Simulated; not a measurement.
**C₂H₅AlBF: single points with varied inputs**

How do the results and run time of C₂H₅AlBF respond when the settings are drawn wide?

Program: an electronic-structure code, Gaussian basis. Level of theory: the settings change from run to run. These are calculated values, not measurements.

## 1. The molecule

An earlier PBE0-D4 in a triple-zeta def2 set relaxation fixed the geometry.

SMILES `C[B]1[AlH][CH]1F`, 10 atoms, charge 0, spin multiplicity 1.

Atoms are counted from 1 here; the program's logs count them from 0.

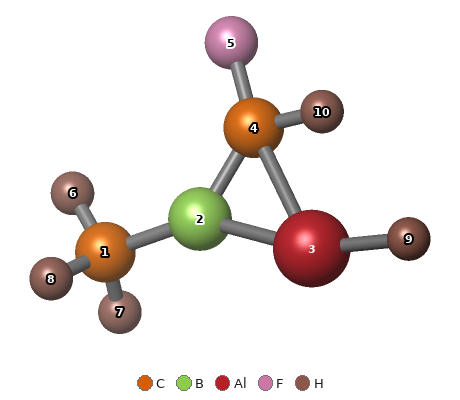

The geometry (carbon orange, boron green, aluminium red, fluorine pink, hydrogen brown); atoms are numbered from 1 in the order of the file.

## 2. wPBEh/6-31++G**

This run has atoms shaken by 0.08 Å, high accuracy.

The input, in.yaml:

```yaml
crystal:
  periodic: [false, false, false]
  atoms:
    - {symbol: C, position_ang: [-1.673430, 0.190014, 0.120190]}
    - {symbol: B, position_ang: [-0.132254, -0.069039, -0.149240]}
    - {symbol: Al, position_ang: [1.347741, -0.806637, -1.524038]}
    - {symbol: C, position_ang: [1.049275, 0.224511, 0.596612]}
    - {symbol: F, position_ang: [0.961399, 0.611490, 1.910648]}
    - {symbol: H, position_ang: [-1.836624, 0.661662, 1.160792]}
    - {symbol: H, position_ang: [-2.199662, 0.940444, -0.607356]}
    - {symbol: H, position_ang: [-2.349946, -0.828132, -0.047310]}
    - {symbol: H, position_ang: [2.772783, -1.234994, -1.703868]}
    - {symbol: H, position_ang: [2.191677, -0.088036, 0.313849]}
basis:
  gaussian: {orbitals: "6-31++G**"}
hamiltonian: {xc: {name: wPBEh}}
accuracy: high
output: {forces: true}
```

The run is started by

```
dft run in.yaml --threads 2 --pin off --events-out ev --progress --plain --max-ram 4352MiB
```

What it wrote, shortened:

```text
Functional definition: wPBEh
  name "wPBEh"
  cite "Heyd, Scuseria & Ernzerhof, J. Chem. Phys. 118, 8207 (2003) doi:10.1063/1.1564060"
  cite "Krukau, Vydrov, Izmaylov & Scuseria, J. Chem. Phys. 125, 224106 (2006) doi:10.1063/1.2404663"
  cite "Heyd & Scuseria, J. Chem. Phys. 120, 7274 (2004) doi:10.1063/1.1668634"
  cite "Ernzerhof & Perdew, J. Chem. Phys. 109, 3313 (1998) doi:10.1063/1.476928"
  cite "Perdew, Burke & Ernzerhof, Phys. Rev. Lett. 77, 3865 (1996) doi:10.1103/PhysRevLett.77.3865"
  parent pbe
[...]
2749 factors; integrals over basis functions are off by at most 3.8e-9 eV
153 factors; integrals over basis functions are off by at most 1.2e-9 eV
[...]
mean field -12134.26267943 eV, -445.9259285703 hartree, gradient 5.9e-8 eV, S^2 0.000000; 0 other end points of the search recorded, 0 dependent functions left out
[...]
reference -12134.26268634 eV, -445.9259288242 hartree; 22, 22 occupied and 107, 107 virtual orbitals, 2749 factors
Total energy: -12134.26268634 eV, -445.9259288242 hartree
Atom 0 at    -1.673430     0.190014     0.120190 Å, force    -2.416136    -0.560925    -0.693107 eV/Å
Atom 1 at    -0.132254    -0.069039    -0.149240 Å, force    -0.903072    -0.153107    -1.567653 eV/Å
Atom 2 at     1.347741    -0.806637    -1.524038 Å, force    -2.318260     1.047837     1.479321 eV/Å
Atom 3 at     1.049275     0.224511     0.596612 Å, force     2.625206    -1.121482    -0.037692 eV/Å
Atom 4 at     0.961399     0.611490     1.910648 Å, force     0.668667     0.117093    -0.224343 eV/Å
Atom 5 at    -1.836624     0.661662     1.160792 Å, force     0.157822    -1.071869    -1.373855 eV/Å
Atom 6 at    -2.199662     0.940444    -0.607356 Å, force     1.191709    -1.214158     1.041292 eV/Å
Atom 7 at    -2.349946    -0.828132    -0.047310 Å, force     1.712994     2.529870     0.822208 eV/Å
Atom 8 at     2.772783    -1.234994    -1.703868 Å, force     1.472701    -0.489215    -0.374442 eV/Å
Atom 9 at     2.191677    -0.088036     0.313849 Å, force    -2.191630     0.915957     0.928271 eV/Å
Dipole moment:     0.198798    -0.330450    -0.716753 e Å
```

Run time: 12 s. Hardware: 2 threads of Arm Neoverse V2, shared host; peak memory 0.56 GiB.

Largest force 3.164 eV/Å, dipole 3.91 D.

## 3. BHLYP/x2c-TZVPPall

Set apart from the defaults: multiplicity 3.

The input, in.yaml:

```yaml
crystal:
  periodic: [false, false, false]
  atoms:
    - {symbol: C, position_ang: [-1.694124, 0.235950, 0.109241]}
    - {symbol: B, position_ang: [-0.183509, -0.056992, -0.152413]}
    - {symbol: Al, position_ang: [1.246862, -0.753279, -1.329222]}
    - {symbol: C, position_ang: [1.043469, 0.156693, 0.610059]}
    - {symbol: F, position_ang: [1.160439, 0.712904, 1.842695]}
    - {symbol: H, position_ang: [-1.856008, 0.694619, 1.088353]}
    - {symbol: H, position_ang: [-2.104797, 0.910124, -0.647472]}
    - {symbol: H, position_ang: [-2.290479, -0.679545, 0.066104]}
    - {symbol: H, position_ang: [2.666960, -1.173912, -1.906210]}
    - {symbol: H, position_ang: [2.094385, -0.097762, 0.321866]}
basis:
  gaussian: {orbitals: x2c-TZVPPall}
magnetization: {spin_polarized: true, initial_magnetization: 2}
hamiltonian: {xc: {name: BHLYP}}
```

Launched as before.

What it wrote:

```text
Functional definition: BHLYP
  name "BHLYP"
  cite "Becke, J. Chem. Phys. 98, 1372 (1993) doi:10.1063/1.464304"
  cite "Becke, Phys. Rev. A 38, 3098 (1988) doi:10.1103/PhysRevA.38.3098"
  cite "Lee, Yang & Parr, Phys. Rev. B 37, 785 (1988) doi:10.1103/PhysRevB.37.785"
  parameter a = 0.5
  exchange = (1 - a)*b88_x + a*exact_x
  correlation = lyp_c
1437 factors; their error is unknown
mean field evaluation 1: about -12147.0607 eV, gradient 3.7e1 eV
mean field evaluation 2: about -12144.5322 eV, gradient 4.1e1 eV
mean field evaluation 4: about -12155.1180 eV, gradient 3.0e0 eV
mean field evaluation 8: about -12155.2541 eV, gradient 1.3e-1 eV
mean field evaluation 16: about -12155.3249 eV, gradient 4.6e-3 eV
mean field evaluation 32: about -12155.3249 eV, gradient 6.5e-5 eV
mean field -12155.32492756 eV, -446.6999519128 hartree, gradient 1.8e-5 eV, S^2 2.013689; 4 other end points of the search recorded, 0 dependent functions left out
reference -12155.32511524 eV, -446.6999588097 hartree; 23, 21 occupied and 213, 215 virtual orbitals, 1437 factors
Total energy: -12155.32511524 eV, -446.6999588097 hartree
Relativity: scalar
```

It took 28 s on 2 threads of Arm Neoverse V2, shared host; peak memory 0.96 GiB.

⟨S²⟩ 2.014.

## 4. BLYP/def2-SVP

Set apart from the defaults: density fitting with def2-universal-jkfit, D3(BJ) with three-body dispersion, high accuracy.

Edit in.yaml of step 3 so:

```diff
@@ -14,4 +14,4 @@
 basis:
-  gaussian: {orbitals: x2c-TZVPPall}
-magnetization: {spin_polarized: true, initial_magnetization: 2}
-hamiltonian: {xc: {name: BHLYP}}
+  gaussian: {orbitals: def2-SVP, fitting: {mean_field: def2-universal-jkfit}}
+hamiltonian: {xc: {name: BLYP}, dispersion: d3bjatm}
+accuracy: high
```

Same command.

What it wrote:

```text
Functional definition: BLYP
  name "BLYP"
  cite "Becke, Phys. Rev. A 38, 3098 (1988) doi:10.1103/PhysRevA.38.3098"
  cite "Lee, Yang & Parr, Phys. Rev. B 37, 785 (1988) doi:10.1103/PhysRevB.37.785"
  parameter beta = 0.0042
  parameter a = 0.04918
  parameter b = 0.132
  parameter c = 0.2533
  parameter d = 0.349
  exchange = b88_x(beta = beta)
  correlation = lyp_c(a = a, b = b, c = c, d = d)
520 factors; integrals over basis functions are off by at most 3.7e-1 eV
mean field evaluation 1: about -12120.7139 eV, gradient 7.0e1 eV
mean field evaluation 2: about -11991.4830 eV, gradient 1.7e2 eV
mean field evaluation 4: about -12134.1777 eV, gradient 1.9e1 eV
mean field evaluation 8: about -12135.4818 eV, gradient 3.1e-1 eV
mean field evaluation 16: about -12135.4784 eV, gradient 1.9e-5 eV
mean field -12135.47837914 eV, -445.9706047109 hartree, gradient 2.6e-8 eV, S^2 0.000000; 0 other end points of the search recorded, 0 dependent functions left out
reference -12135.47843733 eV, -445.9706068492 hartree; 22, 22 occupied and 77, 77 virtual orbitals, 520 factors
Total energy: -12135.85866730 eV, -445.9845800428 hartree
```

It took 2.7 s on 2 threads of Arm Neoverse V2, shared host.

## 5. r2SCAN/aug-cc-pVDZ

Set apart from the defaults: atoms shaken by 0.08 Å.

The input, in.yaml:

```yaml
crystal:
  periodic: [false, false, false]
  atoms:
    - {symbol: C, position_ang: [-1.855756, 0.164932, 0.087999]}
    - {symbol: B, position_ang: [-0.265534, -0.048570, -0.156476]}
    - {symbol: Al, position_ang: [1.149633, -0.851642, -1.236725]}
    - {symbol: C, position_ang: [1.032904, 0.196000, 0.669193]}
    - {symbol: F, position_ang: [1.130472, 0.852025, 1.833165]}
    - {symbol: H, position_ang: [-1.918993, 0.714039, 1.031862]}
    - {symbol: H, position_ang: [-2.296424, 0.962911, -0.695756]}
    - {symbol: H, position_ang: [-2.183934, -0.712411, 0.183020]}
    - {symbol: H, position_ang: [2.745729, -1.222187, -1.948508]}
    - {symbol: H, position_ang: [2.139114, -0.178390, 0.376869]}
basis:
  gaussian: {orbitals: aug-cc-pVDZ}
hamiltonian: {xc: {name: r2SCAN}}
```

The command is unchanged.

What it wrote:

```text
Functional definition: r2SCAN
  name "r2SCAN"
  cite "Furness, Kaplan, Ning, Perdew & Sun, J. Phys. Chem. Lett. 11, 8208 (2020) doi:10.1021/acs.jpclett.0c02405"
  cite "Furness, Kaplan, Ning, Perdew & Sun, J. Phys. Chem. Lett. 11, 9248 (2020) doi:10.1021/acs.jpclett.0c03077"
  parent r2scan
  parameter k0 = 0.174
  parameter k1 = 0.065
  parameter a1 = 4.9479
  exchange = r2scan_x(k0 = k0, k1 = k1, a1 = a1)
  correlation = r2scan_c
1485 factors; their error is unknown
mean field evaluation 1: about -12124.5126 eV, gradient 7.1e1 eV
mean field evaluation 2: about -12010.7111 eV, gradient 1.6e2 eV
mean field evaluation 4: about -12138.2779 eV, gradient 1.8e1 eV
mean field evaluation 8: about -12139.2917 eV, gradient 2.0e-1 eV
mean field evaluation 16: about -12139.2381 eV, gradient 2.9e-3 eV
mean field -12139.23809082 eV, -446.1087715667 hartree, gradient 5.5e-5 eV, S^2 0.000000; 0 other end points of the search recorded, 0 dependent functions left out
reference -12139.23812237 eV, -446.1087727258 hartree; 22, 22 occupied and 142, 142 virtual orbitals, 1485 factors
Total energy: -12139.23812237 eV, -446.1087727258 hartree
```

Wall time 7.5 s (2 threads of Arm Neoverse V2, shared host).

## 6. SVWN5/pcseg-2

The input, in.yaml:

```yaml
crystal:
  periodic: [false, false, false]
  atoms:
    - {symbol: C, position_ang: [-1.694124, 0.235950, 0.109241]}
    - {symbol: B, position_ang: [-0.183509, -0.056992, -0.152413]}
    - {symbol: Al, position_ang: [1.246862, -0.753279, -1.329222]}
    - {symbol: C, position_ang: [1.043469, 0.156693, 0.610059]}
    - {symbol: F, position_ang: [1.160439, 0.712904, 1.842695]}
    - {symbol: H, position_ang: [-1.856008, 0.694619, 1.088353]}
    - {symbol: H, position_ang: [-2.104797, 0.910124, -0.647472]}
    - {symbol: H, position_ang: [-2.290479, -0.679545, 0.066104]}
    - {symbol: H, position_ang: [2.666960, -1.173912, -1.906210]}
    - {symbol: H, position_ang: [2.094385, -0.097762, 0.321866]}
basis:
  gaussian: {orbitals: pcseg-2}
hamiltonian: {xc: {name: SVWN5}}
```

The command is unchanged.

What it wrote:

```text
Functional definition: SVWN5
  name "SVWN5"
  cite "Dirac, Proc. Camb. Phil. Soc. 26, 376 (1930) doi:10.1017/S0305004100016108"
  cite "Slater, Phys. Rev. 81, 385 (1951) doi:10.1103/PhysRev.81.385"
  cite "Vosko, Wilk & Nusair, Can. J. Phys. 58, 1200 (1980) doi:10.1139/p80-159"
  exchange = slater_x
  correlation = vwn5_c
1173 factors; their error is unknown
mean field evaluation 1: about -12053.5088 eV, gradient 8.5e1 eV
mean field evaluation 2: about -11898.4008 eV, gradient 1.9e2 eV
mean field evaluation 4: about -12070.3593 eV, gradient 2.9e1 eV
mean field evaluation 8: about -12072.9302 eV, gradient 4.6e-1 eV
mean field evaluation 16: about -12072.8709 eV, gradient 7.1e-4 eV
mean field -12072.87089663 eV, -443.6698221655 hartree, gradient 2.6e-5 eV, S^2 0.000000; 0 other end points of the search recorded, 0 dependent functions left out
reference -12072.87094811 eV, -443.6698240574 hartree; 22, 22 occupied and 202, 202 virtual orbitals, 1173 factors
Total energy: -12072.87094811 eV, -443.6698240574 hartree
```

Run time: 1.7 s. Hardware: 2 threads of Arm Neoverse V2, shared host.

## 7. B97M-V/cc-pVDZ

This run has density fitting with def2-universal-jkfit.

Edit in.yaml of step 6 so:

```diff
@@ -14,3 +14,3 @@
 basis:
-  gaussian: {orbitals: pcseg-2}
-hamiltonian: {xc: {name: SVWN5}}
+  gaussian: {orbitals: cc-pVDZ, fitting: {mean_field: def2-universal-jkfit}}
+hamiltonian: {xc: {name: B97M-V}}
```

Same command.

What it wrote, shortened:

```text
Functional definition: B97M-V
  name "B97M-V"
  cite "Mardirossian & Head-Gordon, J. Chem. Phys. 142, 074111 (2015) doi:10.1063/1.4907719"
  cite "Becke, J. Chem. Phys. 107, 8554 (1997) doi:10.1063/1.475007"
  cite "Vydrov & Van Voorhis, J. Chem. Phys. 133, 244103 (2010) doi:10.1063/1.3521275"
  # Of w^i u^j: cxij and so on, Table III.
[...]
  gx(w, u) = cx00 + cx01*u + cx02*u^2 + (cx10 + cx11*u)*w
  gss(w, u) = css00 + css02*u^2 + css10*w + (css32*w^3 + css42*w^4)*u^2
  gos(w, u) = cos00 + cos01*u + cos03*u^3 + cos10*w + cos32*w^3*u^2
[...]
      + integral(e_c_pw_mod_opposite_spin*gos(b97_w_opposite, b97_u_opposite)) + vv10(b, c)
520 factors; integrals over basis functions are off by at most 3.6e-1 eV
[...]
mean field -12141.79214217 eV, -446.2026312223 hartree, gradient 1.2e-5 eV, S^2 0.000000; 0 other end points of the search recorded, 0 dependent functions left out
reference -12141.79220057 eV, -446.2026333685 hartree; 22, 22 occupied and 77, 77 virtual orbitals, 520 factors
Total energy: -12141.79220057 eV, -446.2026333685 hartree
```

Run time: 6 s. Hardware: 2 threads of Arm Neoverse V2, shared host.

## 8. revPBE0/def2-mTZVP

This run has unrestricted orbitals.

Edit in.yaml of step 7 so:

```diff
@@ -14,3 +14,4 @@
 basis:
-  gaussian: {orbitals: cc-pVDZ, fitting: {mean_field: def2-universal-jkfit}}
-hamiltonian: {xc: {name: B97M-V}}
+  gaussian: {orbitals: def2-mTZVP}
+magnetization: {spin_polarized: true, initial_magnetization: 0}
+hamiltonian: {xc: {name: revPBE0}}
```

Launched as before.

What it wrote, shortened:

```text
Functional definition: revPBE0
  name "revPBE0"
  cite "Zhang & Yang, Phys. Rev. Lett. 80, 890 (1998) doi:10.1103/PhysRevLett.80.890"
  cite "Adamo & Barone, J. Chem. Phys. 110, 6158 (1999) doi:10.1063/1.478522"
  cite "Perdew, Burke & Ernzerhof, Phys. Rev. Lett. 77, 3865 (1996) doi:10.1103/PhysRevLett.77.3865"
[...]
1156 factors; their error is unknown
[...]
mean field -12141.60750882 eV, -446.1958460721 hartree, gradient 1.3e-5 eV, S^2 0.000000; 0 other end points of the search recorded, 0 dependent functions left out
reference -12141.60755225 eV, -446.1958476680 hartree; 22, 22 occupied and 91, 91 virtual orbitals, 1156 factors
Total energy: -12141.60755225 eV, -446.1958476680 hartree
```

Wall time 3.4 s (2 threads of Arm Neoverse V2, shared host).

⟨S²⟩ 0.000.

## 9. B3LYP5/def2-SVP

Options: density fitting with cc-pVTZ-jkfit, high accuracy.

Edit in.yaml of step 8 so:

```diff
@@ -14,4 +14,4 @@
 basis:
-  gaussian: {orbitals: def2-mTZVP}
-magnetization: {spin_polarized: true, initial_magnetization: 0}
-hamiltonian: {xc: {name: revPBE0}}
+  gaussian: {orbitals: def2-SVP, fitting: {mean_field: cc-pVTZ-jkfit}}
+hamiltonian: {xc: {name: B3LYP5}}
+accuracy: high
```

Same command.

What it wrote, shortened:

```text
Functional definition: B3LYP5
  name "B3LYP5"
  cite "Stephens, Devlin, Chabalowski & Frisch, J. Phys. Chem. 98, 11623 (1994) doi:10.1021/j100096a001"
  cite "Becke, Phys. Rev. A 38, 3098 (1988) doi:10.1103/PhysRevA.38.3098"
  cite "Lee, Yang & Parr, Phys. Rev. B 37, 785 (1988) doi:10.1103/PhysRevB.37.785"
  cite "Vosko, Wilk & Nusair, Can. J. Phys. 58, 1200 (1980) doi:10.1139/p80-159"
[...]
587 factors; integrals over basis functions are off by at most 1.4e-1 eV
[...]
mean field -12133.52918878 eV, -445.8989732860 hartree, gradient 9.0e-8 eV, S^2 0.000000; 0 other end points of the search recorded, 0 dependent functions left out
reference -12133.52923074 eV, -445.8989748282 hartree; 22, 22 occupied and 77, 77 virtual orbitals, 587 factors
Total energy: -12133.52923074 eV, -445.8989748282 hartree
```

Run time: 2.9 s. Hardware: 2 threads of Arm Neoverse V2, shared host.

## 10. BHLYP/cc-pVDZ

This run has atoms shaken by 0.15 Å.

The input, in.yaml:

```yaml
crystal:
  periodic: [false, false, false]
  atoms:
    - {symbol: C, position_ang: [-1.852842, 0.156549, -0.067846]}
    - {symbol: B, position_ang: [-0.154297, -0.285620, -0.189980]}
    - {symbol: Al, position_ang: [1.225714, -0.814251, -1.443036]}
    - {symbol: C, position_ang: [1.285096, 0.155874, 0.431000]}
    - {symbol: F, position_ang: [1.491770, 0.766365, 1.843722]}
    - {symbol: H, position_ang: [-1.967029, 0.876847, 1.434243]}
    - {symbol: H, position_ang: [-2.263565, 0.809708, -0.512942]}
    - {symbol: H, position_ang: [-2.181122, -0.668572, 0.162967]}
    - {symbol: H, position_ang: [2.488802, -1.587290, -1.681985]}
    - {symbol: H, position_ang: [2.156559, 0.180619, 0.280358]}
basis:
  gaussian: {orbitals: cc-pVDZ}
hamiltonian: {xc: {name: BHLYP}}
```

Same command.

What it wrote:

```text
Functional definition: BHLYP
  name "BHLYP"
  cite "Becke, J. Chem. Phys. 98, 1372 (1993) doi:10.1063/1.464304"
  cite "Becke, Phys. Rev. A 38, 3098 (1988) doi:10.1103/PhysRevA.38.3098"
  cite "Lee, Yang & Parr, Phys. Rev. B 37, 785 (1988) doi:10.1103/PhysRevB.37.785"
  parameter a = 0.5
  exchange = (1 - a)*b88_x + a*exact_x
  correlation = lyp_c
921 factors; integrals over basis functions are off by at most 1.1e-3 eV
mean field evaluation 1: about -12126.6729 eV, gradient 4.6e1 eV
mean field evaluation 2: about -12125.1445 eV, gradient 5.3e1 eV
mean field evaluation 4: about -12132.9707 eV, gradient 4.5e0 eV
mean field evaluation 8: about -12133.4298 eV, gradient 4.1e-1 eV
mean field evaluation 16: about -12133.4306 eV, gradient 3.2e-4 eV
mean field -12133.43056633 eV, -445.8953489779 hartree, gradient 4.1e-5 eV, S^2 0.000000; 0 other end points of the search recorded, 0 dependent functions left out
reference -12133.43074659 eV, -445.8953556025 hartree; 22, 22 occupied and 77, 77 virtual orbitals, 921 factors
Total energy: -12133.43074659 eV, -445.8953556025 hartree
```

Wall time 2 s (2 threads of Arm Neoverse V2, shared host).

## 11. All runs side by side

```tsv
level	charge	multiplicity	geometry	functions	energy (eV)	time
wPBEh/6-31++G**	0	1	shaken	129	-12134.263	12 s
BHLYP/x2c-TZVPPall	0	3	relaxed	236	-12155.325	28 s
BLYP/def2-SVP	0	1	relaxed	99	-12135.859	2.7 s
r2SCAN/aug-cc-pVDZ	0	1	shaken	164	-12139.238	7.5 s
SVWN5/pcseg-2	0	1	relaxed	224	-12072.871	1.7 s
B97M-V/cc-pVDZ	0	1	relaxed	99	-12141.792	6 s
revPBE0/def2-mTZVP	0	1	relaxed	113	-12141.608	3.4 s
B3LYP5/def2-SVP	0	1	relaxed	99	-12133.529	2.9 s
BHLYP/cc-pVDZ	0	1	shaken	99	-12133.431	2 s
```

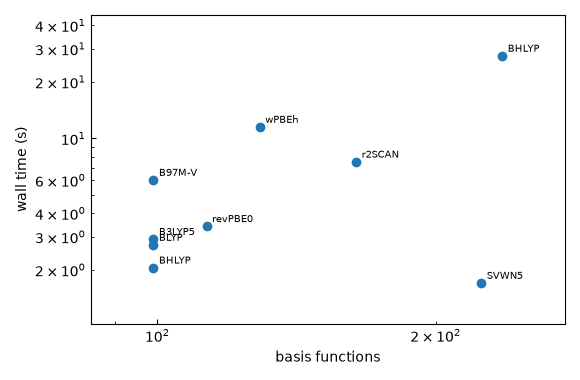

Wall time against the number of basis functions (shared host).

## 12. Summary of results

| quantity | value |
| --- | --- |
| runs | 9 |
| quickest | SVWN5/pcseg-2, 1.7 s |
| slowest | BHLYP/x2c-TZVPPall, 28 s |
| spread of total energies, same state and geometry | 68.9 eV |

**Reading.** Run time spans a factor of 16, from SVWN5/pcseg-2 to BHLYP/x2c-TZVPPall. The jobs differ in tasks and options as well as level. The totals spread over 69 eV; they can't be compared across methods or bases.
